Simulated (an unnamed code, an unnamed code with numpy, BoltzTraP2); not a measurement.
# Carriers in CrO3, part 4 of 4

How do electrons and holes move in CrO3? Find the band edges, their curvature and the transport coefficients against doping.

unnamed code; DFT PBEsol, scalar-relativistic, plane waves, PAW.

So far. Step 6 (Bands over the whole zone): On this path the gap is indirect, 1.63 eV, with the valence top between T and Y and the conduction bottom at Z. The least direct gap is 2.14 eV. Step 9 (Effective masses): The refined gap is 1.626 eV, within a few meV of the value on the ground-state mesh.

## 10. Boltzmann transport at constant relaxation time

The bands are interpolated by star functions and summed on a fine mesh. With rigid bands and one relaxation time τ, the Seebeck coefficient is free of τ and the conductivities scale with it.

This step: DFT PBEsol, scalar-relativistic, plane waves, PAW (unnamed code with numpy post-processing).

This step gave:

| Property | Result |
| --- | --- |
| hole density-of-states mass at 300 K | 6 m_e, all valleys |
| electron density-of-states mass at 300 K | 1.77 m_e, all valleys; rough where light |
| gap used | 1.626 eV |

Rigid bands, constant relaxation time; rows that the mesh does not resolve are left out. Transport, by row, the first 40 of 48 rows:

```tsv
T (K)	doping (cm^-3, + holes)	mu - E_VBM (eV)	S x (uV/K)	S y (uV/K)	S z (uV/K)	sigma/tau x (1/(Ω m s))	sigma/tau y (1/(Ω m s))	sigma/tau z (1/(Ω m s))	kappa_e/tau x (W/(m K s))	kappa_e/tau y (W/(m K s))	kappa_e/tau z (W/(m K s))	S² sigma/tau x (W/(m K² s))	S² sigma/tau y (W/(m K² s))	S² sigma/tau z (W/(m K² s))	R_H, B along z (cm³/C)	Lorenz number (1e-8 V²/K²)	conductivity mass (m_e)	minority/majority carriers	mean S with tau ~ 1/DOS (uV/K)
300	-1.00e21	1.78	-80.6	-57.9	-58.6	3.34e19	5.88e18	3.91e18	2.32e14	3.62e13	2.48e13	2.17e11	1.97e10	1.34e10	-0.00658	2.27	1.96	4.60e-31	-15
300	-3.00e20	1.702	-126.6	-109.7	-107.2	1.16e19	2.43e18	1.65e18	7.90e13	1.46e13	9.97e12	1.85e11	2.93e10	1.90e10	-0.0215	2.21	1.62	3.10e-29	-57.7
300	-1.00e20	1.653	-193.3	-179.4	-176.4	4.11e18	9.22e17	6.36e17	2.64e13	5.17e12	3.53e12	1.54e11	2.97e10	1.98e10	-0.0639	2.06	1.49	6.40e-28	-125.2
300	-3.00e19	1.613	-285	-272.2	-269.4	1.27e18	2.91e17	2.02e17	7.81e12	1.57e12	1.07e12	1.03e11	2.16e10	1.47e10	-0.212	1.98	1.44	1.00e-26	-216.4
300	-1.00e19	1.581	-375.9	-363.5	-360.7	4.26e17	9.87e16	6.87e16	2.59e12	5.22e11	3.56e11	6.01e10	1.30e10	8.94e9	-0.637	1.95	1.43	1.00e-25	-307
300	-3.00e18	1.549	-478.4	-466	-463.3	1.28e17	2.98e16	2.08e16	7.74e11	1.57e11	1.07e11	2.93e10	6.47e9	4.45e9	-2.12	1.94	1.42	1.20e-24	-409.3
300	-1.00e18	1.521	-572.7	-560.3	-557.6	4.27e16	9.94e15	6.93e15	2.58e11	5.22e10	3.57e10	1.40e10	3.12e9	2.15e9	-6.36	1.93	1.42	1.00e-23	-503.5
300	-1.00e17	1.461	-770.9	-758.6	-755.9	4.27e15	9.95e14	6.94e14	2.58e10	5.22e9	3.57e9	2.54e9	5.72e8	3.96e8	-63.6	1.93	1.42	1.10e-21	-701.8
300	1.00e17	0.2123	887.6	922.1	923.9	2.45e14	1.28e15	8.47e14	1.01e9	6.46e9	4.36e9	1.93e8	1.09e9	7.23e8	61.8	1.66	3.57	1.10e-21	868.6
300	1.00e18	0.1528	689.2	723.7	725.5	2.45e15	1.28e16	8.47e15	1.01e10	6.46e10	4.36e10	1.16e9	6.68e9	4.46e9	6.18	1.66	3.57	1.10e-23	670.2
300	3.00e18	0.1243	594.5	629	630.9	7.34e15	3.83e16	2.54e16	3.03e10	1.94e11	1.31e11	2.60e9	1.51e10	1.01e10	2.06	1.67	3.57	1.20e-24	575.6
300	1.00e19	0.093	491	525.4	527.3	2.44e16	1.28e17	8.47e16	1.01e11	6.46e11	4.36e11	5.89e9	3.52e10	2.35e10	0.618	1.67	3.57	1.00e-25	472.1
300	3.00e19	0.0642	396.7	431.2	433	7.28e16	3.82e17	2.54e17	3.03e11	1.94e12	1.31e12	1.15e10	7.11e10	4.76e10	0.206	1.67	3.58	1.10e-26	378.4
300	1.00e20	0.0315	294.6	328.9	330.7	2.37e17	1.27e18	8.43e17	1.01e12	6.47e12	4.37e12	2.06e10	1.37e11	9.22e10	0.0616	1.68	3.6	9.70e-28	277.6
300	3.00e20	-0.0013	204.2	238	239.9	6.71e17	3.77e18	2.51e18	3.00e12	1.95e13	1.32e13	2.80e10	2.13e11	1.44e11	0.0204	1.71	3.65	9.10e-29	190.8
300	1.00e21	-0.047	114.7	145.2	147.2	1.87e18	1.21e19	8.11e18	9.69e12	6.54e13	4.44e13	2.46e10	2.55e11	1.76e11	0.0059	1.8	3.83	4.60e-30	108.3
600	-1.00e21	1.754	-141.1	-94.6	-97	3.09e19	4.74e18	3.21e18	3.69e14	3.66e13	2.61e13	6.15e11	4.25e10	3.03e10	-0.00702	1.85	2.18	2.10e-15	-62.7
600	-3.00e20	1.661	-218.4	-180	-180	1.02e19	1.84e18	1.25e18	1.24e14	1.47e13	1.04e13	4.87e11	5.97e10	4.05e10	-0.0229	1.86	1.9	4.20e-14	-128.8
600	-1.00e20	1.593	-301.8	-266.1	-265.4	3.54e18	6.74e17	4.59e17	4.27e13	5.37e12	3.78e12	3.22e11	4.77e10	3.23e10	-0.0683	1.85	1.81	4.70e-13	-211
600	-3.00e19	1.526	-401	-366.4	-365.4	1.08e18	2.09e17	1.43e17	1.30e13	1.66e12	1.17e12	1.73e11	2.81e10	1.91e10	-0.227	1.84	1.77	5.60e-12	-310
600	-1.00e19	1.468	-494.3	-460.1	-458.9	3.61e17	7.04e16	4.82e16	4.34e12	5.59e11	3.93e11	8.82e10	1.49e10	1.01e10	-0.68	1.84	1.76	5.20e-11	-403.3
600	-3.00e18	1.405	-597.6	-563.4	-562.3	1.08e17	2.12e16	1.45e16	1.30e12	1.68e11	1.18e11	3.87e10	6.73e9	4.59e9	-2.27	1.84	1.76	5.80e-10	-506.6
600	-1.00e18	1.349	-692.1	-658	-656.8	3.62e16	7.08e15	4.84e15	4.35e11	5.61e10	3.95e10	1.73e10	3.06e9	2.09e9	-6.8	1.84	1.76	5.30e-9	-601.1
600	-1.00e17	1.229	-890.5	-856.4	-855.2	3.62e15	7.08e14	4.84e14	4.35e10	5.61e9	3.95e9	2.87e9	5.19e8	3.54e8	-68	1.84	1.76	5.30e-7	-799.4
600	1.00e17	0.482	981.4	997.9	1001	1.67e14	1.10e15	7.44e14	1.73e9	8.86e9	6.13e9	1.61e8	1.10e9	7.45e8	57	1.39	4.2	5.30e-7	955.3
600	1.00e18	0.3629	783.1	799.5	802.3	1.67e15	1.10e16	7.44e15	1.72e10	8.86e10	6.13e10	1.02e9	7.03e9	4.79e9	5.7	1.38	4.2	5.30e-9	756.9
600	3.00e18	0.3061	688.4	704.8	707.6	5.01e15	3.30e16	2.23e16	5.16e10	2.66e11	1.84e11	2.37e9	1.64e10	1.12e10	1.9	1.38	4.2	5.90e-10	662.2
600	1.00e19	0.2437	584.8	601.1	603.9	1.67e16	1.10e17	7.44e16	1.72e11	8.86e11	6.13e11	5.70e9	3.97e10	2.71e10	0.57	1.39	4.21	5.30e-11	558.6
600	3.00e19	0.1866	490.3	506.5	509.3	4.99e16	3.30e17	2.23e17	5.16e11	2.66e12	1.84e12	1.20e10	8.46e10	5.78e10	0.19	1.39	4.21	5.80e-12	464.1
600	1.00e20	0.1233	387.5	403.1	405.9	1.65e17	1.10e18	7.41e17	1.72e12	8.85e12	6.12e12	2.47e10	1.78e11	1.22e11	0.0567	1.39	4.23	5.10e-13	361.1
600	3.00e20	0.0635	295.4	309.3	312.1	4.82e17	3.25e18	2.20e18	5.17e12	2.65e13	1.83e13	4.20e10	3.11e11	2.15e11	0.0186	1.4	4.27	5.40e-14	268.4
600	1.00e21	-0.0092	200.7	208.3	211.1	1.48e18	1.05e19	7.14e18	1.73e13	8.78e13	6.08e13	5.96e10	4.55e11	3.18e11	0.00531	1.45	4.43	4.00e-15	170.6
900	-1.00e21	1.718	-183.3	-117.4	-120.7	2.85e19	3.66e18	2.51e18	4.55e14	2.64e13	1.94e13	9.57e11	5.05e10	3.66e10	-0.00754	1.6	2.44	5.10e-10	-108.9
900	-3.00e20	1.601	-274.2	-216.1	-218	9.13e18	1.36e18	9.28e17	1.46e14	1.01e13	7.39e12	6.86e11	6.34e10	4.41e10	-0.0247	1.59	2.22	7.70e-9	-187.8
900	-1.00e20	1.508	-363.9	-308.2	-309.6	3.11e18	4.84e17	3.31e17	4.97e13	3.65e12	2.65e12	4.12e11	4.60e10	3.17e10	-0.0736	1.58	2.15	7.60e-8	-274.6
900	-3.00e19	1.412	-465.8	-410.9	-412.1	9.42e17	1.49e17	1.02e17	1.50e13	1.13e12	8.19e11	2.04e11	2.51e10	1.73e10	-0.245	1.58	2.13	8.80e-7	-375.6
900	-1.00e19	1.326	-559.9	-505.3	-506.4	3.15e17	5.00e16	3.42e16	5.03e12	3.82e11	2.77e11	9.87e10	1.28e10	8.77e9	-0.734	1.58	2.12	8.00e-6	-469.4
900	-3.00e18	1.232	-663.4	-608.6	-609.7	9.46e16	1.50e16	1.03e16	1.51e12	1.24e11	8.98e10	4.16e10	5.57e9	3.82e9	-2.45	1.6	2.12	8.90e-5	-572.9
900	-1.00e18	1.147	-757.9	-700.3	-701.4	3.16e16	5.03e15	3.44e15	5.09e11	6.90e10	4.89e10	1.81e10	2.47e9	1.69e9	-7.32	1.74	2.11	8.00e-4	-667.2
900	-1.00e17	0.974	-943.4	-651	-651.2	3.40e15	6.08e14	4.16e14	1.00e11	2.61e11	1.79e11	3.03e9	2.58e8	1.76e8	-60.1	13.6	-	0.069	-844.7
```

Mean of the diagonal. Seebeck coefficient against p-type doping:

```tsv
p-type doping (cm^-3)	300 K (μV/K)	600 K (μV/K)	900 K (μV/K)
1.0e17	911	993	529
1.0e18	713	795	828
3.0e18	618	700	746
1.0e19	515	597	644
3.0e19	420	502	549
1.0e20	318	399	446
3.0e20	227	306	352
1.0e21	136	207	251
```

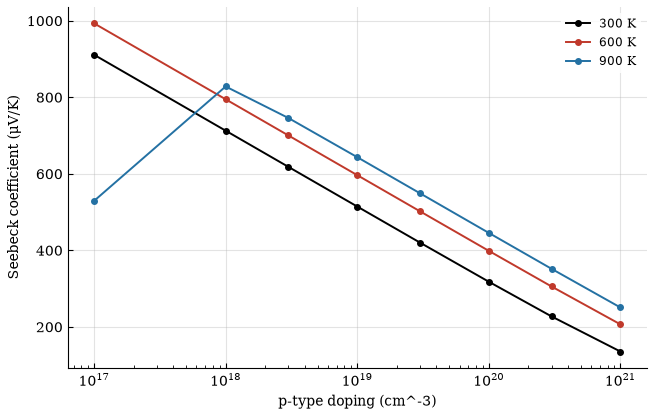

Seebeck coefficient against p-type doping.

The density of states has structure finer than the step of the table below, so its rows give means over 0.2 eV, whole bins alone (the curve runs from -1.5 to 3.12 eV). Peaks (eV: height): -1.44: 5.59, -0.90: 4.40, -0.28: 5.48, 2.74: 13.5, 2.80: 9.70.

Density of states against energy, zero at the valence-band maximum; means over each step:

```tsv
energy (eV)	density of states (states/eV/cell)
-1.4	4.45
-1.2	2.36
-1.0	3.75
-0.8	2.93
-0.6	2.87
-0.4	4.53
-0.2	3.65
0.0	0.755
0.2	0
0.4	0
0.6	0
0.8	0
1.0	0
1.2	0
1.4	0
1.6	0.0718
1.8	1.00
2.0	1.71
2.2	1.30
2.4	2.45
2.6	2.18
2.8	7.93
3.0	3.72
```

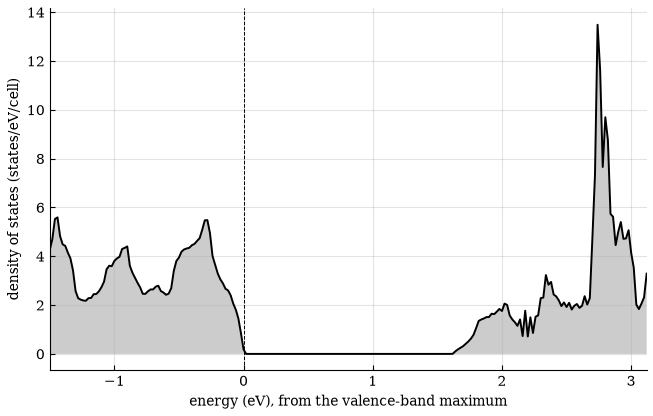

Density of states, plotted against energy.

Settings: bands on 16×12×12 points, 2292 star functions (5 a point), sums on 90×60×60; no shift of the gap.

The thermal density-of-states mass of electrons, 1.8 mₑ, differs from 1.6 mₑ from the curvature and the valley count: higher valleys or non-parabolic bands add states within kT.

## 11. The same bands in BoltzTraP2

A public code on the same bands checks the own sums.

This step: DFT PBEsol, scalar-relativistic, plane waves, PAW; rigid bands, constant relaxation time (BoltzTraP2 26.3.1).

Command:

```bash
$ btp2 -vv -n 2 interpolate -m 5 -e -0.1 -E 0.1 boltztrap.boltztrap
$ btp2 -vv -n 2 integrate interpolation.bt2 300:801:250
```

Numbers of over 12 decimals in the logs are rounded to 6 here.

The program printed:

```text
[... loader messages cut ...]
INFO    │ successfully loaded a VASP calculation
INFO    │ Fermi energy: 0.060367
INFO    │ Number of independent second-order linear response tensors: 3
INFO    │ Nvalence (before BANDANA) = 32.0
INFO    │ BANDANA output
INFO    │ 12 -0.062575 -0.031889 True
INFO    │ 13 -0.050427 -0.00735289 True
INFO    │ 14 -0.027521 0.018552 True
INFO    │ 15 -0.0013876 0.030458 True
INFO    │ 16 0.090272 0.133024 True
INFO    │ 17 0.113416 0.145762 True
INFO    │ 18 0.139992 0.211815 True
INFO    │ Nvalence (after BANDANA chops off low and high lying bands) = 8.0
INFO    │ there are 387 irreducible k points in the input
INFO    │ 1935 irreducible k points have been requested
INFO    │ 8 unique rotations
INFO    │ 15480 total k points in the sphere
INFO    │ 2178 irreducible k points have been generated
INFO    │ the interpolation took 0.24 s
INFO    │ about to save the results to <dir>
INFO    │ saving the results took 0.0596 s
INFO    │ successfully loaded a BT2 calculation
INFO    │ Fermi energy: 0.060367
INFO    │ sucessfully loaded interpolation.bt2
INFO    │ rebuilding the bands took 0.23 s
INFO    │ computing the DOS took 0.0779 s
INFO    │ smoothing the DOS took 0.000491 s
INFO    │ Temperatures: [300. 550. 800.]
INFO    │ Fermi level from DFT: 0.060367
INFO    │ Refined Fermi level: 0.060577
INFO    │ Intrinsic chemical potential for each T: [0.06057717 0.06057717 0.06057717]
INFO    │ Chemical potentials: [-0.03913985 -0.03866501 -0.03819016 -0.03771532 -0.03724048 -0.03676563
INFO    │  ...
INFO    │ computing the FD moments took 0.091 s
INFO    │ trace output file: interpolation.trace
INFO    │ conductivity/seebeck output file: interpolation.condtens
INFO    │ Hall coefficient output file: interpolation.halltens
INFO    │ JSON output file: interpolation.btj
```

Wall time 3.2 s (2 threads of Intel Xeon 6975P-C (Granite Rapids), shared host); peak memory 0.59 GiB.

Resolved: 1.6 or more steps of the interpolation mesh to the thermal or Fermi wavevector, and some 400 points in the thermal shell; interpolated between the rows of .condtens and .halltens to the stated doping. Transport, by row:

```tsv
T (K)	doping (cm^-3, + holes)	mu - E_VBM (eV)	S x (uV/K)	S y (uV/K)	S z (uV/K)	sigma/tau x (1/(Ω m s))	sigma/tau y (1/(Ω m s))	sigma/tau z (1/(Ω m s))	kappa_e/tau x (W/(m K s))	kappa_e/tau y (W/(m K s))	kappa_e/tau z (W/(m K s))	R_H xyz, B along z (cm³/C)	resolved by the mesh
300	-1.00e21	1.78	-83.4	-59.5	-57.1	3.30e19	5.90e18	3.93e18	2.33e14	3.57e13	2.48e13	-0.0065	yes
300	-3.00e20	1.702	-126.9	-110	-108.9	1.16e19	2.42e18	1.65e18	7.74e13	1.46e13	9.89e12	-0.0216	no
300	-1.00e20	1.653	-196.2	-178.4	-178.2	4.05e18	9.13e17	6.26e17	2.58e13	5.29e12	3.55e12	-0.0646	no
300	-3.00e19	1.612	-288.7	-268.2	-269.4	1.22e18	2.90e17	1.98e17	7.64e12	1.63e12	1.09e12	-0.214	yes
300	-1.00e19	1.581	-379	-358.3	-359.7	4.07e17	9.85e16	6.70e16	2.56e12	5.47e11	3.67e11	-0.639	yes
300	-1.00e18	1.52	-575	-554.7	-556	4.08e16	9.94e15	6.75e15	2.57e11	5.47e10	3.68e10	-6.38	yes
300	1.00e18	0.153	687.9	722	724.5	2.44e15	1.28e16	8.47e15	1.02e10	6.54e10	4.39e10	6.18	yes
300	1.00e19	0.0932	489.8	523.9	526.4	2.43e16	1.28e17	8.47e16	1.03e11	6.56e11	4.41e11	0.617	yes
300	3.00e19	0.0643	395.7	429.7	432.2	7.24e16	3.83e17	2.54e17	3.09e11	1.97e12	1.32e12	0.206	yes
300	1.00e20	0.0316	293.8	327.6	330	2.36e17	1.27e18	8.44e17	1.02e12	6.57e12	4.41e12	0.0615	yes
300	3.00e20	-0.0013	204.2	237.2	239.5	6.65e17	3.76e18	2.51e18	3.03e12	1.97e13	1.33e13	0.0204	yes
300	1.00e21	-0.0471	115.7	145.4	147.2	1.85e18	1.21e19	8.11e18	9.74e12	6.58e13	4.47e13	0.00591	yes
550	-1.00e21	1.76	-132.7	-90.1	-91.5	3.12e19	4.94e18	3.35e18	3.51e14	3.77e13	2.69e13	-0.00692	yes
550	-3.00e20	1.669	-206.4	-171.6	-171.4	1.04e19	1.93e18	1.32e18	1.18e14	1.54e13	1.07e13	-0.0227	yes
550	-1.00e20	1.605	-288.6	-255.4	-255.2	3.60e18	7.10e17	4.84e17	4.05e13	5.67e12	3.91e12	-0.0676	yes
550	-3.00e19	1.543	-387.4	-354.4	-354.4	1.10e18	2.21e17	1.51e17	1.23e13	1.76e12	1.21e12	-0.225	yes
550	-1.00e19	1.489	-480.5	-447.7	-447.6	3.66e17	7.46e16	5.08e16	4.10e12	5.94e11	4.08e11	-0.673	yes
550	-1.00e18	1.379	-678.2	-645.4	-645.4	3.67e16	7.50e15	5.11e15	4.10e11	5.97e10	4.09e10	-6.72	yes
550	1.00e18	0.3262	769.6	790.6	793.3	1.74e15	1.13e16	7.63e15	1.58e10	8.69e10	5.98e10	5.81	yes
550	1.00e19	0.2169	571.5	592.2	594.9	1.74e16	1.13e17	7.63e16	1.59e11	8.71e11	5.99e11	0.581	yes
550	3.00e19	0.1645	477.1	497.7	500.4	5.21e16	3.39e17	2.29e17	4.77e11	2.61e12	1.80e12	0.193	yes
550	1.00e20	0.1063	374.3	394.3	397	1.72e17	1.12e18	7.60e17	1.59e12	8.70e12	5.99e12	0.0577	yes
550	3.00e20	0.051	282.5	300.8	303.5	5.00e17	3.34e18	2.26e18	4.79e12	2.61e13	1.80e13	0.019	yes
550	1.00e21	-0.017	188.5	200.7	203.3	1.52e18	1.08e19	7.32e18	1.60e13	8.62e13	5.96e13	0.00542	yes
800	-1.00e21	1.732	-170.9	-110.9	-113.6	2.92e19	3.99e18	2.73e18	4.27e14	2.96e13	2.16e13	-0.00737	yes
800	-3.00e20	1.623	-258.7	-206.5	-207.9	9.43e18	1.50e18	1.02e18	1.39e14	1.16e13	8.35e12	-0.0241	yes
800	-1.00e20	1.538	-347.1	-297	-298.2	3.23e18	5.38e17	3.67e17	4.75e13	4.23e12	3.02e12	-0.0719	yes
800	-3.00e19	1.452	-448.4	-399.1	-400.1	9.77e17	1.66e17	1.13e17	1.44e13	1.31e12	9.33e11	-0.239	yes
800	-1.00e19	1.375	-542.4	-493.2	-494.2	3.27e17	5.58e16	3.81e16	4.80e12	4.41e11	3.14e11	-0.716	yes
800	-1.00e18	1.216	-740.4	-691.4	-692.4	3.27e16	5.60e15	3.82e15	4.79e11	4.45e10	3.16e10	-7.16	yes
800	1.00e18	0.5154	829.1	826.3	829.1	1.46e15	9.81e15	6.71e15	2.42e10	9.18e10	6.40e10	5.17	yes
800	1.00e19	0.3565	632.2	628	630.7	1.45e16	9.81e16	6.70e16	2.18e11	9.16e11	6.38e11	0.517	yes
800	3.00e19	0.2805	537.8	533.4	536.1	4.36e16	2.94e17	2.01e17	6.56e11	2.75e12	1.91e12	0.172	yes
800	1.00e20	0.1966	434.8	429.8	432.5	1.44e17	9.77e17	6.68e17	2.19e12	9.15e12	6.37e12	0.0513	yes
800	3.00e20	0.1183	342.2	335.5	338.3	4.26e17	2.90e18	1.99e18	6.57e12	2.74e13	1.91e13	0.0168	yes
800	1.00e21	0.0263	245.6	233.2	235.9	1.35e18	9.37e18	6.43e18	2.18e13	9.02e13	6.29e13	0.00476	yes
```

Where its mesh resolves the carriers it lies within 2 µV/K of the own sums, in the mean over directions.

## 12. Transport again, with the gap or the interpolation changed

Another number of star functions tests whether the interpolation has settled.

This step: DFT PBEsol, scalar-relativistic, plane waves, PAW (unnamed code with numpy post-processing).

Mean of the diagonal. The Seebeck coefficient by n-type doping:

```tsv
n-type doping (cm^-3)	300 K (μV/K)	600 K (μV/K)	900 K (μV/K)
1.0e17	-762	-867	-749
1.0e18	-564	-669	-720
3.0e18	-469	-574	-627
1.0e19	-367	-471	-524
3.0e19	-276	-378	-430
1.0e20	-183	-278	-327
3.0e20	-114	-193	-236
1.0e21	-65.8	-111	-140
```

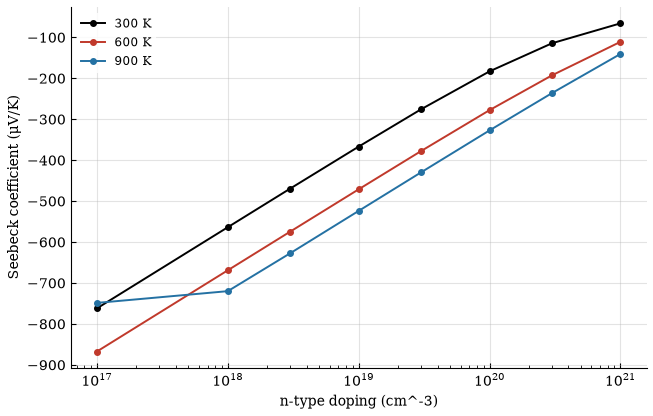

Seebeck coefficient against n-type doping.

Mean of the diagonal. Table of Seebeck coefficient by p-type doping:

```tsv
p-type doping (cm^-3)	300 K (μV/K)	600 K (μV/K)	900 K (μV/K)
1.0e17	911	993	529
1.0e18	713	795	828
3.0e18	618	700	746
1.0e19	515	597	644
3.0e19	420	502	549
1.0e20	318	399	446
3.0e20	228	306	352
1.0e21	136	207	251
```

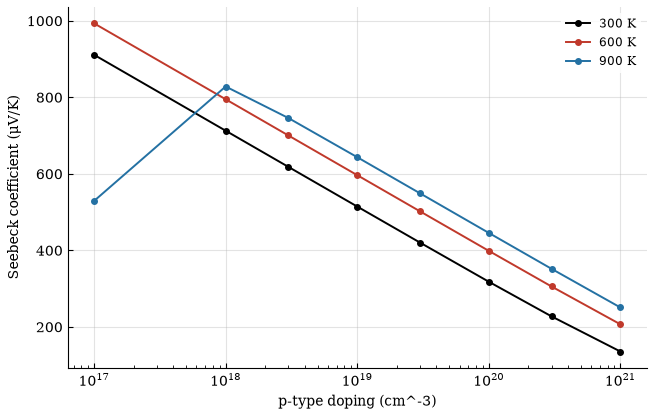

Seebeck coefficient, plotted against p-type doping.

Settings: bands on 16×12×12 points, 956 star functions (2 a point), sums on 70×48×48; no shift of the gap.

For p-type 1e18 cm⁻³ at 900 K the Seebeck coefficient goes from 828 to 828 µV/K.

## 13. What came out

```yaml
gap: 1.626 eV, indirect
valence_band_maximum: k = (0.22, -0.5, 0.5)
conduction_band_minimum: Z
electron_masses_m: 0.581, 2.2, 3.11
hole_masses_m: 1.73, 2.72, 5.47
hole_valleys: 2
seebeck_coefficient_at_300_k_n_type_1e19_cm_minus3_x_y_z: -376, -364, -361 µV/K
seebeck_coefficient_at_300_k_p_type_1e19_cm_minus3_x_y_z: 491, 525, 527 µV/K
```

CrO3 has an indirect gap of 1.63 eV at this level, from k = (0.22, -0.5, 0.5) to Z, with conductivity masses of 1.2 mₑ (from the curvature) for electrons and 2.7 mₑ for holes. The conduction valley is strongly anisotropic: its heaviest mass is 5.4 times its lightest. At 1e20 cm⁻³ and 300 K the power factor over τ is larger for holes, by a factor of 1.2; equal relaxation times are assumed, which favours heavy bands. BoltzTraP2 and the finer own interpolation differ by 1 µV/K in the median over 10 shared points, 2 at most. Between 1e17 and 1e18 cm⁻³ the Seebeck coefficient of holes falls by 198 µV/K, the (k/e) ln 10 = 198 µV/K a decade of a non-degenerate gas. Semilocal functionals usually give gaps that are too small, and light masses that are too light along with them. The run has no spin, although the cell holds d or f elements that can carry moments. Principal masses come from a fit over all directions and scatter against single directions by up to about 15 % where the bands are not parabolic. Heavy hole masses rest on level differences of a few meV, which the changing plane-wave count disturbs at this cutoff; they can be off by a quarter.

[Launcher and loader lines and one remark on files are left out of these logs.]

[Logs are printed without paths, hosts, clocks, repeated set-up lines and the standing remarks that a program may print on its own settings, such as how far it seeks lower states.]

[Hosts, paths, dates, database ids (printed as entryN), source tags and the programs' standing remarks are cut or masked in the printed files.]
